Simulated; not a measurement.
## The (111) face of bcc Cs (12-atom slab): surface electronic structure

Aim: the bands that angle-resolved photoemission would see on the (111) face of bcc Cs (12-atom slab), and the vacuum level. Spin–orbit coupling is left out of the bands unless a step names it.

Method: DFT, PBEsol, plane-wave PAW, default files, scalar-relativistic.

### Step 1. The structure

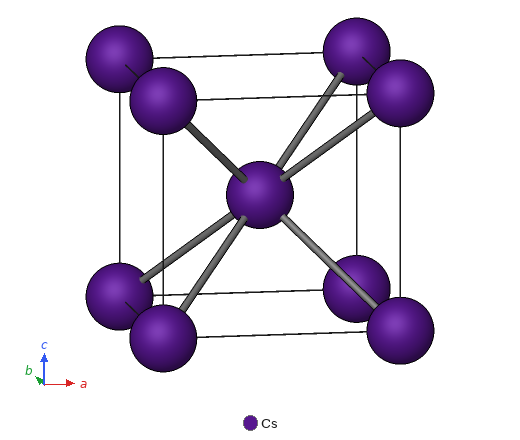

Start, viewed slightly off an axis; caesium purple. This picture shows the conventional cell, with its axes. Some periodic images of atoms are drawn too.

### Step 2. The crystal that the slab is cut from

The crystal itself, as given and without relaxation, is the reference for what the surface changes.

File input.yaml:

```yaml
crystal:
  lattice:
    - [-3.0335, 3.0335, 3.0335]
    - [3.0335, -3.0335, 3.0335]
    - [3.0335, 3.0335, -3.0335]
  atoms:
    - { symbol: Cs, position: [0.0, 0.0, 0.0] }
kpoints:
  mp_grid: { grid: [6, 6, 6] }
scf:
  occupations: { method: fermi_dirac, width: 0.05 }
  n_extra_bands: 4
hamiltonian:
  xc: pbesol
  pseudopotentials: { kind: paw }
output:
  forces: true
  stress: true
```

Launch:

```bash
$ dft run input.yaml --threads 4 --pin off --max-ram 12288MiB --backend cpu --events-out ev --progress --plain --runs-dir out
```

Numbers of over 12 decimals in the logs are rounded to 6 here.

Output:

```text
scf.n_extra_bands = 4 over 5 filled bands (N_el = 9.0): the run solves 9 bands
Engine: dft, x86_64-unknown-linux-gnu
Pseudopotentials: kind: paw
Pseudopotential: Cs, paw, valence charge 9, recommended cutoff 420 eV (normal), Cs.paw
Functional definition: PBEsol
  exchange = pbesol_x
  correlation = pbesol_c
Crystal: 1 atoms, lattice volume = 111.659 Å³
Basis set: ecut = 420 eV, 2171 PW (Γ), exchange–correlation on 72×72×72 points (8 copies of the dense FFT grid, shifted against one another)
Bands: 9, of which v1, the nominal top of the filled ones, is band 5 counted from 1 (4 counted from 0)
Symmetry: 48 space group operations
Space group: Im-3m (ITA 229), of the structure as read, at distance tolerance 4.8e-5 Å
k-points: 16 of 216
Non-local potential: Cs, projectors of the file, l = 0: 3, l = 1: 2, l = 2: 2, l = 3: 2
PAW form: soft (Blöchl's): semilocal exchange-correlation on the pseudo side does not see the compensation charge
PAW frozen core: Cs, regenerated for the run's functional, and the local potential with it (the file was generated under x = pbe(κ = 0.804, μ = 0.219515), c = pbe(β = 0.066725))
PAW one-centre angular grid: Cs, 194 points (default); XC on 64 Gauss nodes
Initial density: superposition of atomic densities (neutral atoms: chi_scale 0, normalization atom), corrected by the library's trained network
Initial wavefunctions: pseudopotential atomic-orbital guess
Functional: x = pbesol(κ = 0.804, μ = 0.123457), c = pbesol(β = 0.046)
SCF iter   1: F=—  HF=-5585.789802 eV  |F-HF|=—  |Δ(HF+E_count)|=         —  Δρ=4.99e-4  dr2=2.91e-4  ethr=1.77e-3  ⟨swp⟩=6.1  Hψ=1222  notcnv=0
preconditioner: auto → Kerker (q_TF=auto, 1.793 Å⁻¹)  [metal: Δε(μ)=0.128 eV  Ē_g=2.787 eV  σ=0.050 eV  W_gap=0.49  n_scr=12 (ndim 8)  ℏωp=3.5 eV  f_vac=0.000  D(μ)=2.56/eV (n_scr^D=12)]
SCF iter   2: F=—  HF=-5585.790159 eV  |F-HF|=—  |Δ(HF+E_count)|=   3.57e-4  Δρ=2.94e-4  dr2=1.19e-4  ethr=3.24e-6  ⟨swp⟩=2.2  Hψ=357  notcnv=0
SCF iter   3: F=—  HF=-5585.790213 eV  |F-HF|=—  |Δ(HF+E_count)|=   5.40e-5  Δρ=7.00e-5  dr2=9.49e-6  ethr=1.32e-6  ⟨swp⟩=2.0  Hψ=217  notcnv=0
SCF iter   4: F=—  HF=-5585.790214 eV  |F-HF|=—  |Δ(HF+E_count)|=   3.07e-7  Δρ=3.07e-5  dr2=2.58e-6  ethr=1.05e-7  ⟨swp⟩=1.0  Hψ=144  notcnv=0
iter 5 did not close the SCF: its close was put off for the readings that it lacked (scf_convergence_deferred on its scf_iter line)
SCF iter   5: F=-5585.790214 eV  HF=-5585.790214 eV  |F-HF|=7.25e-8  |Δ(HF+E_count)|=   1.69e-7  Δρ=9.77e-6  dr2=8.73e-8  ethr=2.86e-8  ⟨swp⟩=2.0  Hψ=217  notcnv=0
SCF iter   6: F=-5585.790214 eV  HF=-5585.790214 eV  |F-HF|=1.78e-9  |Δ(HF+E_count)|=   9.09e-8  Δρ=1.22e-6  dr2=8.80e-10  ethr=9.70e-10  ⟨swp⟩=3.0  Hψ=502  notcnv=0
SCF 1 converged in 6 iterations: F = -5585.790214 eV  dr2 = 8.80e-10
  greatest PAW one-centre occupation: 0.930 electrons in one spin orbital (limit 2), on the Cs atom at site 0 (counted from 0), in its partial waves of l = 0
SCF converged after 6 iterations
Free energy (F): -5585.790214 eV
Harris-Foulkes:  -5585.790214 eV  (|F-HF|=1.78e-9)
Internal energy: -5585.771847 eV  (E = F + TS)
E sigma→0 (E₀):  -5585.781030 eV
Entropy (-TS):   -0.018367 eV (-18.367 meV/atom)
Fermi energy:    2.277008 eV
--- Per-component energies (eV) ---
  E_band       = -91.412391
  E_kinetic    = 140.933487
  E_local      = -389.388965  (includes V_loc(G=0)·N_el)
  E_nonlocal   = 31.283306
  E_hartree    = 135.915477
  E_xc         = -171.265791
  E_vxc        = -124.225567  (∫ρ·V_xc dr)
  E_paw        = -4983.575042  (= ΣΔE_a)
  E_vpaw       = -21.845467  (= ΣTr[D̂ρ^β])
  E_aug_tail   = -0.000001  (compensation charges beyond the density's cutoff)
  E_ewald      = -349.818476
  E_core_change = 0.144160  (= ΣΔE_core)
  E_smearing   = -0.018367  (= −TS)
  E_closure    = -0.000000  (closes the sum)
  Σ components = -5585.790214   (vs F -5585.790214, Δ=0.00e0)
--- Forces (eV/Å), atoms counted from 1 ---
  atom   1  Cs     0.00000000    -0.00000000     0.00000000
  max |Σ_I F_I| component: 4.11e-31 eV/Å
--- Stress (GPa, compression-positive) ---
       -0.046498       0.000000      -0.000000
        0.000000      -0.046498      -0.000000
       -0.000000       0.000000      -0.046498
  P = ⅓ Tr σ = -0.0465 GPa (-0.465 kbar)
```

Run time: 0.91 s. Hardware: 4 threads of AMD EPYC 7R13 (Zen 3), shared host; peak memory 0.36 GiB; 2.1 s of CPU time.

The column dr2 measures how far the density is from self-consistency, as an energy; F and HF (Harris–Foulkes) agree once it is small.

This step gave:

- free energy: -5585.7902 eV
- energy at zero smearing: -5585.7810 eV
- smearing term TS: 0.01837 eV
- Fermi energy: 2.277 eV
- symmetry operations: 48
- pressure: -0.04650 GPa

The run ends at a pressure of -0.05 GPa.

### Step 3. Relaxing the atoms

System of this step: Cs. The cell holds 12 atoms: 12 Cs. Cell: a = 8.580 Å, b = 8.580 Å, c = 32.265 Å, α = 90.0°, β = 90.0°, γ = 60.0°. It derives from Cs. How the cell was made: stoichiometric; both faces alike. Regions: L1, 1 atom (1 Cs); L2, 1 atom (1 Cs); L3, 1 atom (1 Cs); mid, 2 atoms (2 Cs); rest, 7 atoms (7 Cs). Vacuum lies along c.

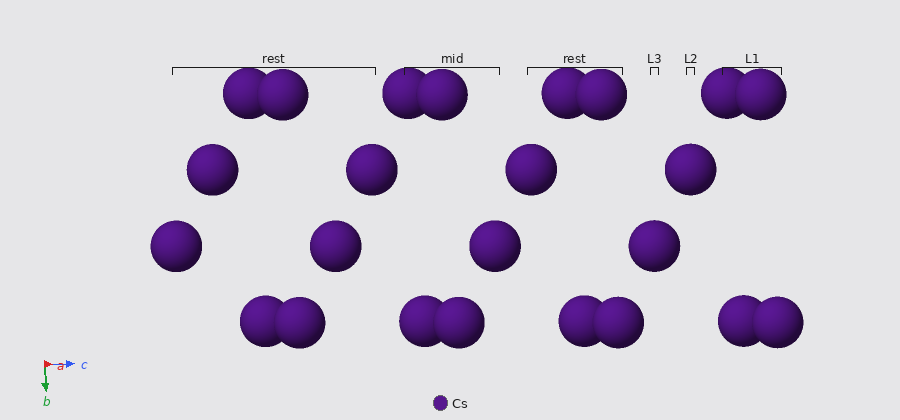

The cell of this step (caesium purple). Some periodic images of atoms are drawn too.

The cut or typed positions aren't at rest, and spectra shift with geometry, so the relaxation comes first. 4 atoms are held to stand for the bulk.

File input.yaml:

```yaml
crystal:
  lattice:
    - [8.5800336829, 0.0, 0.0]
    - [4.2900168415, 7.4305271347, 0.0]
    - [0.0, 0.0, 32.2653124575]
  atoms:
    - { symbol: Cs, position: [0.0, 0.0, 0.798545264] }
    - { symbol: Cs, position: [0.333333333, 0.333333333, 0.744264307] }
    - { symbol: Cs, position: [0.666666667, 0.666666667, 0.68998335] }
    - { symbol: Cs, position: [0.0, 0.0, 0.635702393] }
    - { symbol: Cs, position: [0.333333333, 0.333333333, 0.581421436] }
    - { symbol: Cs, position: [0.666666667, 0.666666667, 0.527140479] }
    - { symbol: Cs, position: [0.0, 0.0, 0.472859521] }
    - { symbol: Cs, position: [0.333333333, 0.333333333, 0.418578564] }
    - { symbol: Cs, position: [0.666666667, 0.666666667, 0.364297607] }
    - { symbol: Cs, position: [0.0, 0.0, 0.31001665] }
    - { symbol: Cs, position: [0.333333333, 0.333333333, 0.255735693] }
    - { symbol: Cs, position: [0.666666667, 0.666666667, 0.201454736] }
kpoints:
  mp_grid: { grid: [3, 3, 1] }
scf:
  occupations: { method: fermi_dirac, width: 0.05 }
  n_extra_bands: 11
hamiltonian:
  xc: pbesol
  pseudopotentials: { kind: paw }
output:
  forces: true
  write_potential: true
  volumetric_format: []
relax:
  f_tol: 0.03
  max_steps: 45
  constraints: [{ sites: [4, 5, 6, 7] }]
```

Output:

```text
[...]
Crystal: 12 atoms, lattice volume = 2057.048 Å³
Basis set: ecut = 420 eV, 40169 PW (Γ), exchange–correlation on 120×120×432 points (8 copies of the dense FFT grid, shifted against one another)
Bands: 65, of which v1, the nominal top of the filled ones, is band 54 counted from 1 (53 counted from 0)
Symmetry: 12 space group operations
[...]
k-points: 3 of 9
[...]
SCF iter   1: F=—  HF=-67029.100637 eV  |F-HF|=—  |Δ(HF+E_count)|=         —  Δρ=1.74e-3  dr2=7.21e0  ethr=1.77e-3  ⟨swp⟩=19.0  Hψ=1159  notcnv=0
[...]
SCF iter   6: F=-67028.811112 eV  HF=-67028.811113 eV  |F-HF|=1.50e-6  |Δ(HF+E_count)|=   1.39e-5  Δρ=1.02e-5  dr2=8.49e-6  ethr=2.08e-8  ⟨swp⟩=17.7  Hψ=2215  notcnv=0
SCF 1 converged in 6 iterations: F = -67028.811112 eV  dr2 = 8.49e-6
[...]
relax step   1: F+E_penalty+E_count = -67028.81111195 eV  Δ(F+E_penalty+E_count) = +0.000e0 eV  max|allowed force component| = 5.093e-2 eV/Å  Δτ_max = 0.0000 Å  (6 SCF iters, dr2 threshold 2.25e-5 eV, accepted)
[...]
iter 1 solved again at ethr=1.23e-6 eV; its pass at ethr=3.10e-3 eV (dr2=1.33e-3 eV) is discarded
[...]
SCF iter   6: F=-67028.814368 eV  HF=-67028.814368 eV  |F-HF|=3.67e-9  |Δ(HF+E_count)|=   4.29e-8  Δρ=3.61e-7  dr2=1.13e-8  ethr=9.26e-11  ⟨swp⟩=13.7  Hψ=1454  notcnv=0
SCF 2 converged in 6 iterations: F = -67028.814368 eV  dr2 = 1.13e-8
relax step   2: F+E_penalty+E_count = -67028.81436805 eV  Δ(F+E_penalty+E_count) = -3.256e-3 eV  max|allowed force component| = 4.858e-2 eV/Å  Δτ_max = 0.0267 Å  (6 SCF iters, accepted)
SCF iter   1: F=—  HF=-67028.831142 eV  |F-HF|=—  |Δ(HF+E_count)|=         —  Δρ=3.22e-4  dr2=8.08e-3  ethr=1.62e-4  ⟨swp⟩=13.7  Hψ=719  notcnv=0
[...]
SCF iter   7: F=-67028.833420 eV  HF=-67028.833420 eV  |F-HF|=9.91e-9  |Δ(HF+E_count)|=   6.16e-8  Δρ=5.27e-7  dr2=2.98e-8  ethr=9.26e-11  ⟨swp⟩=14.7  Hψ=1509  notcnv=0
SCF 3 converged in 7 iterations: F = -67028.833420 eV  dr2 = 2.98e-8
relax step   3: F+E_penalty+E_count = -67028.83341974 eV  Δ(F+E_penalty+E_count) = -1.905e-2 eV  max|allowed force component| = 1.867e-2 eV/Å  Δτ_max = 0.1947 Å  (7 SCF iters, accepted)
[...]
relax step   4: F+E_penalty+E_count = -67028.83920470 eV  Δ(F+E_penalty+E_count) = -5.785e-3 eV  max|allowed force component| = 1.119e-2 eV/Å  Δτ_max = 0.1950 Å  (7 SCF iters, accepted)
SCF iter   1: F=—  HF=-67028.839475 eV  |F-HF|=—  |Δ(HF+E_count)|=         —  Δρ=4.50e-5  dr2=1.64e-4  ethr=6.61e-6  ⟨swp⟩=3.0  Hψ=421  notcnv=0
[...]
SCF iter   6: F=-67028.839474 eV  HF=-67028.839474 eV  |F-HF|=1.28e-8  |Δ(HF+E_count)|=   2.63e-8  Δρ=5.98e-7  dr2=3.64e-8  ethr=9.26e-11  ⟨swp⟩=14.7  Hψ=1494  notcnv=0
SCF 5 converged in 6 iterations: F = -67028.839474 eV  dr2 = 3.64e-8
relax step   5: F+E_penalty+E_count = -67028.83947426 eV  Δ(F+E_penalty+E_count) = -2.696e-4 eV  max|allowed force component| = 6.053e-3 eV/Å  Δτ_max = 0.0333 Å  (6 SCF iters, accepted)
NSCF: frozen V_eff on 3 k-points
the band table was solved once a step of the walk had ended and its energy, with any forces and stress, was formed, with the checks that follow a solve (1144 applications of the Hamiltonian). They found nothing against the state; the energy, forces and stress were not computed again (output.eigenvalues in the input reference)
WARN: The output density's exchange-correlation potential varies sharply where the density is thin. Do not read a vacuum level from v_tot or v_xc, or from such a field of the output density. On a cell that repeats whose density bears no net charge and no dipole along the vacuum's axis use v_es (v_loc + v_h of the components); under efield.dipole_correction with no amplitude use v_es + v_field, which holds any externa [...]
SCF converged after 6 iterations
Free energy (F): -67028.839474 eV
[...]
Internal energy: -67028.717122 eV  (E = F + TS)
E sigma→0 (E₀):  -67028.778298 eV
Entropy (-TS):   -0.122352 eV (-10.196 meV/atom)
Fermi energy:    0.820122 eV
[...]
--- Forces (eV/Å), atoms counted from 1 ---
  atom   1  Cs    -0.00000000    -0.00000000     0.00421219
  atom   2  Cs     0.00000000     0.00000000     0.00070158
  atom   3  Cs     0.00000000     0.00000000     0.00082554
  atom   4  Cs    -0.00000000    -0.00000000    -0.00605273
  atom   5  Cs     0.00000000    -0.00000000    -0.01225643
  atom   6  Cs     0.00000000     0.00000000     0.03345570
  atom   7  Cs    -0.00000000    -0.00000000    -0.03345570
  atom   8  Cs     0.00000000     0.00000000     0.01225643
  atom   9  Cs     0.00000000     0.00000000     0.00605273
  atom  10  Cs    -0.00000000    -0.00000000    -0.00082554
  atom  11  Cs    -0.00000000    -0.00000000    -0.00070158
  atom  12  Cs     0.00000000     0.00000000    -0.00421219
  max |Σ_I F_I| component: 3.47e-18 eV/Å
--- Band table (eV) ---
  k-point 0: bands = [... 50 lower, -0.1956, 0.3238, 0.8966, 1.4045, 1.4850, 1.4850, 1.5572, 1.5572, ... 7 higher]
  k-point 1: bands = [... 50 lower, 0.1573, 0.5938, 0.6249, 0.7979, 0.9811, 1.0400, 1.0830, 1.2771, ... 7 higher]
  k-point 2: bands = [... 50 lower, 0.2800, 0.4785, 0.4912, 0.4912, 0.7821, 0.7871, 0.7871, 1.0842, ... 7 higher]
--- Relaxed structure (5 steps of the walk, 5 accepted, 0 SCFs on fresh bases) ---
  F+E_penalty+E_count = -67028.83947426 eV   max|allowed force component| = 6.053e-3 eV/Å
  atoms:
    - { symbol: Cs, position: [0, -3.762442402920699e-18, 0.785028] }
    - { symbol: Cs, position: [0.333333, 0.333333, 0.738501] }
    - { symbol: Cs, position: [0.666667, 0.666667, 0.691538] }
    - { symbol: Cs, position: [0, -1.4910831314718725e-18, 0.630345] }
    - { symbol: Cs, position: [0.333333, 0.333333, 0.581421436] }
    - { symbol: Cs, position: [0.666667, 0.666667, 0.527140] }
    - { symbol: Cs, position: [0.0, 0.0, 0.472860] }
    - { symbol: Cs, position: [0.333333, 0.333333, 0.418579] }
    - { symbol: Cs, position: [0.666667, 0.666667, 0.369655] }
    - { symbol: Cs, position: [0, -4.32773636545272e-19, 0.308462] }
    - { symbol: Cs, position: [0.333333, 0.333333, 0.261499] }
    - { symbol: Cs, position: [0.666667, 0.666667, 0.214972] }
```

Wall time 40 s (4 threads); peak memory 2.9 GiB; 2.6 min of CPU time.

The steps of the relaxation:

| step | energy less that of the first step (eV) | largest force component (eV/Å) |
| --- | --- | --- |
| 1 | 0.0000 | 0.0509 |
| 2 | -0.0033 | 0.0486 |
| 3 | -0.0223 | 0.0187 |
| 4 | -0.0281 | 0.0112 |
| 5 | -0.0284 | 0.0061 |

Forces are held to the 12 operations that the run works with; a distortion that breaks them can't arise in this run.

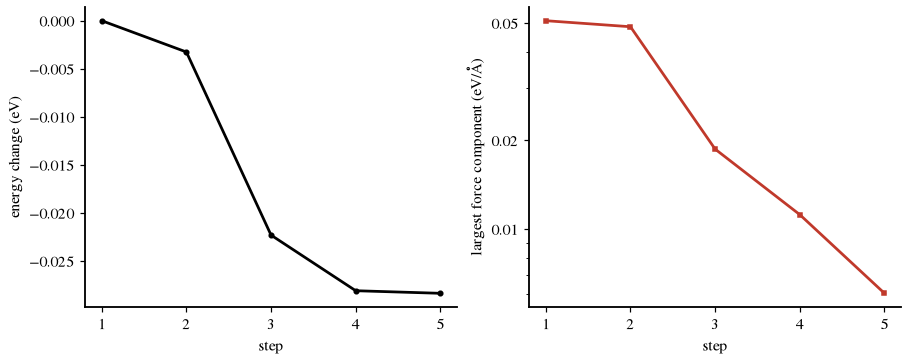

Energy and largest force along the relaxation.

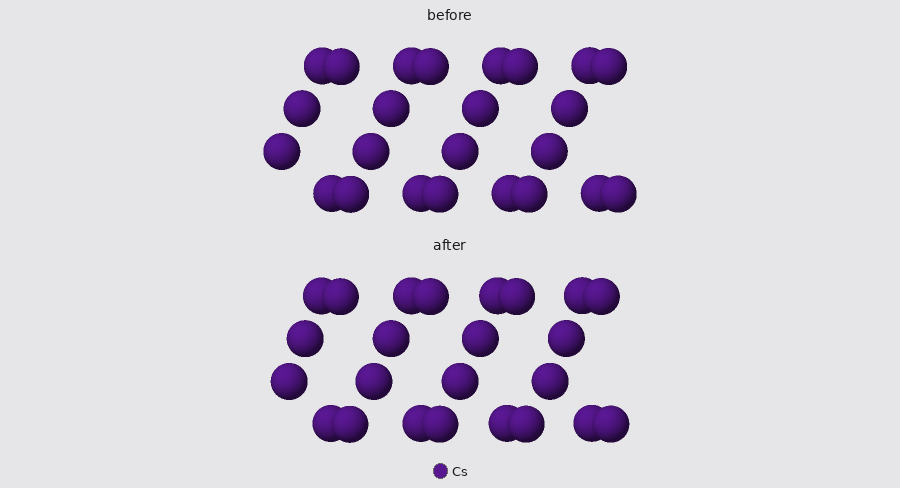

The structure before and after the relaxation, drawn at the same scale.

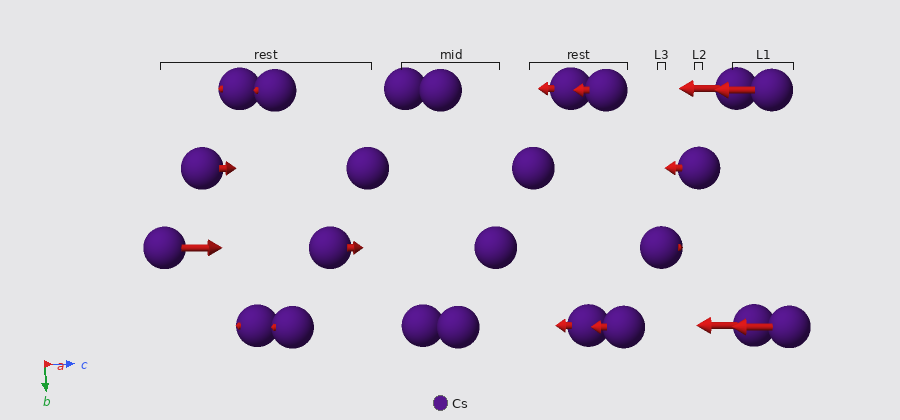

Displacements in the relaxation, exaggerated; the longest in the cell stands for 0.44 Å. Some periodic images of atoms are drawn too.

The atoms that moved most (Å):

| atom | dx | dy | dz | length |
| --- | --- | --- | --- | --- |
| Cs1 | 0.000 | 0.000 | -0.436 | 0.436 |
| Cs12 | 0.000 | 0.000 | 0.436 | 0.436 |
| Cs11 | 0.000 | 0.000 | 0.186 | 0.186 |
| Cs2 | 0.000 | 0.000 | -0.186 | 0.186 |
| Cs9 | 0.000 | 0.000 | 0.173 | 0.173 |
| Cs4 | 0.000 | 0.000 | -0.173 | 0.173 |
| Cs3 | 0.000 | 0.000 | 0.050 | 0.050 |
| Cs10 | 0.000 | 0.000 | -0.050 | 0.050 |

Numbers from this step:

```yaml
free_energy: -67028.8395 eV
energy_at_zero_smearing: -67028.7783 eV
smearing_term_ts: 0.1224 eV
fermi_energy: 0.8201 eV
symmetry_operations: 12
work_function_upper_face: 1.981 eV
work_function_lower_face: 1.981 eV
```

The relaxation ends 2.4 meV an atom lower, with a largest force component of 0.0061 eV/Å on the free atoms.

(Continued in part 2 of 2.)

[Logs are printed without paths, hosts, clocks, repeated set-up lines and the standing remarks that a program may print on its own settings, such as how far it seeks lower states.]

[Hosts, paths, dates, database ids (printed as entryN), source tags and the programs' standing remarks are cut or masked in the printed files.]

[Maps of the electrostatic potential energy from the program leave out the sawtooth potential of an applied field or a dipole correction, so their vacuum need not be flat; work functions include it.]
